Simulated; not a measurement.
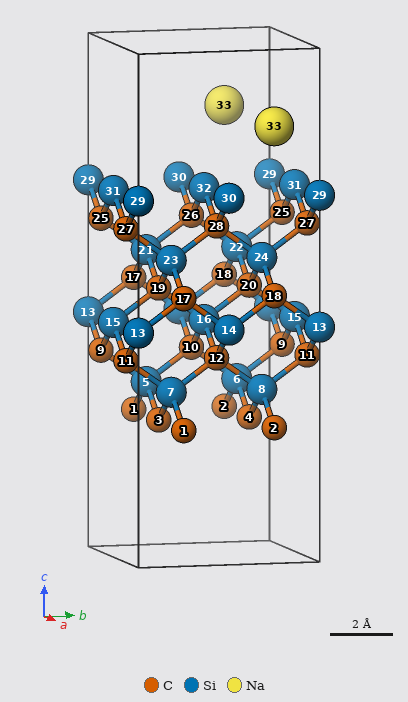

*The structure as given in the input (ball-and-stick view of the cell of the calculation, with the vacuum cut short, seen slightly off an axis; atoms are numbered from 1 in the order of the input). An atom can appear more than once, as a periodic image.*

## Run report: NaSi$_{16}$C$_{16}$, geometry relaxation (part 1 of 5)

System: NaSi$_{16}$C$_{16}$ (slab, 33 atoms in the cell).
Method: DFT PBE, scalar-relativistic, plane waves, PAW, spin-polarised.

The structure derives from an entry of the Crystallography Open Database. The input holds or restrains some coordinates. Forces given for the steps count only the free coordinates. It belongs to a series of runs on one base structure; here: Na at a bridge Si-Si site, atoms relaxed. Figures and captions count atoms from 1; the log counts them from 0 in places.

**Input file**
```yaml
crystal:
  lattice:
    - [6.14900056, 0.0, 0.0]
    - [0.0, 6.14900056, 0.0]
    - [0.0, 0.0, 26.9289998589]
  atoms:
    - { symbol: C, position: [0.0, 0.25, 0.3156448455] }
    - { symbol: C, position: [0.0, 0.75, 0.3156448455] }
    - { symbol: C, position: [0.5, 0.25, 0.3156448455] }
    - { symbol: C, position: [0.5, 0.75, 0.3156448455] }
    - { symbol: Si, position: [0.25, 0.25, 0.3560102462] }
    - { symbol: Si, position: [0.25, 0.75, 0.3560102462] }
    - { symbol: Si, position: [0.75, 0.25, 0.3560102462] }
    - { symbol: Si, position: [0.75, 0.75, 0.3560102462] }
    - { symbol: C, position: [0.25, 0.0, 0.3963756564] }
    - { symbol: C, position: [0.25, 0.5, 0.3963756564] }
    - { symbol: C, position: [0.75, 0.0, 0.3963756564] }
    - { symbol: C, position: [0.75, 0.5, 0.3963756564] }
    - { symbol: Si, position: [0.0, 0.0, 0.4367410571] }
    - { symbol: Si, position: [0.0, 0.5, 0.4367410571] }
    - { symbol: Si, position: [0.5, 0.0, 0.4367410571] }
    - { symbol: Si, position: [0.5, 0.5, 0.4367410571] }
    - { symbol: C, position: [0.0, 0.25, 0.4771064674] }
    - { symbol: C, position: [0.0, 0.75, 0.4771064674] }
    - { symbol: C, position: [0.5, 0.25, 0.4771064674] }
    - { symbol: C, position: [0.5, 0.75, 0.4771064674] }
    - { symbol: Si, position: [0.25, 0.25, 0.5174718681] }
    - { symbol: Si, position: [0.25, 0.75, 0.5174718681] }
    - { symbol: Si, position: [0.75, 0.25, 0.5174718681] }
    - { symbol: Si, position: [0.75, 0.75, 0.5174718681] }
    - { symbol: C, position: [0.25, 0.0, 0.5578372783] }
    - { symbol: C, position: [0.25, 0.5, 0.5578372783] }
    - { symbol: C, position: [0.75, 0.0, 0.5578372783] }
    - { symbol: C, position: [0.75, 0.5, 0.5578372783] }
    - { symbol: Si, position: [0.0, 0.0, 0.598202679] }
    - { symbol: Si, position: [0.0, 0.5, 0.598202679] }
    - { symbol: Si, position: [0.5, 0.0, 0.598202679] }
    - { symbol: Si, position: [0.5, 0.5, 0.598202679] }
    - { symbol: Na, position: [0.0, 0.75, 0.6843551545], spin: 1.0 }
basis:
  ecutwfc: 420.0
  fft_grid_basis: typed
kpoints:
  mp_grid: { grid: [4, 4, 1] }
hamiltonian:
  xc: pbe
  pseudopotentials: { kind: paw }
scf:
  occupations: { method: gaussian, width: 0.1 }
output:
  forces: true
  eigenvalues: true
  populations: true
efield:
  axis: 3
  dipole_correction: true
  ramp_width: 0.04
magnetization:
  spin_polarized: true
relax:
  adjacent_minimum: "off"
  f_tol: 0.04
  max_steps: 40
  constraints: [{ sites: [0, 1, 2, 3, 4, 5, 6, 7, 8, 9, 10, 11, 12, 13, 14, 15] }]
```

Machine: 4 threads of Intel Xeon @ 2.50GHz (Skylake/Cascade Lake), 32 GiB of memory available, shared host.

Launched with:
```bash
dft run input.yaml --threads 4 --pin off --max-ram 8847MiB --backend cpu --events-out ev --progress --plain --runs-dir out
```

**What the program printed**
```
Engine: dft, x86_64-unknown-linux-gnu
Pseudopotentials: kind: paw
Pseudopotential: C, paw, valence charge 4, recommended cutoff 420 eV (normal), C.paw
Pseudopotential: Si, paw, valence charge 4, recommended cutoff 420 eV (normal), Si.paw
Pseudopotential: Na, paw, valence charge 9, recommended cutoff 420 eV (normal), Na.paw
Functional definition: PBE
  parameter kappa = 0.804
  parameter beta = 0.06672455060314922
  exchange = pbe_x(kappa = kappa, mu = beta*pi^2/3)
  correlation = pbe_c(beta = beta)
Crystal: 33 atoms, lattice volume = 1018.191 Å³
Basis set: ecut = 420 eV, 19933 PW (Γ), exchange–correlation on 90×90×360 points (8 copies of the dense FFT grid, shifted against one another)
Bands: 102, of which v1, the nominal top of the filled ones, is band 69 counted from 1 (68 counted from 0)
Symmetry: 4 space group operations
k-points: 9 of 16
Non-local potential: C, projectors of the file, l = 0: 2, l = 1: 2, l = 2: 1
Non-local potential: Si, projectors of the file, l = 0: 2, l = 1: 2, l = 2: 2
Non-local potential: Na, projectors of the file, l = 0: 3, l = 1: 2, l = 2: 1
PAW form: soft (Blöchl's): semilocal exchange-correlation on the pseudo side does not see the compensation charge
PAW one-centre angular grid: C, 110 points (default); XC on 64 Gauss nodes
PAW one-centre angular grid: Si, 110 points (default); XC on 64 Gauss nodes
PAW one-centre angular grid: Na, 110 points (default); XC on 64 Gauss nodes
Initial density: superposition of atomic densities (neutral atoms: chi_scale 0, normalization atom)
Starting moments: Σ|m| = 1 μB on 1 of 33 sites
Initial wavefunctions: pseudopotential atomic-orbital guess
Functional: x = pbe(κ = 0.804, μ = 0.2195149727645171), c = pbe(β = 0.06672455060314922)
```

Timing: the PBE relaxation behind this (33 atoms in its input) took 7.3 min (wall time) on 4 threads of Intel Xeon Platinum 8259CL (Skylake/Cascade Lake). The machine was shared, so the time is rough. The program was a development build.
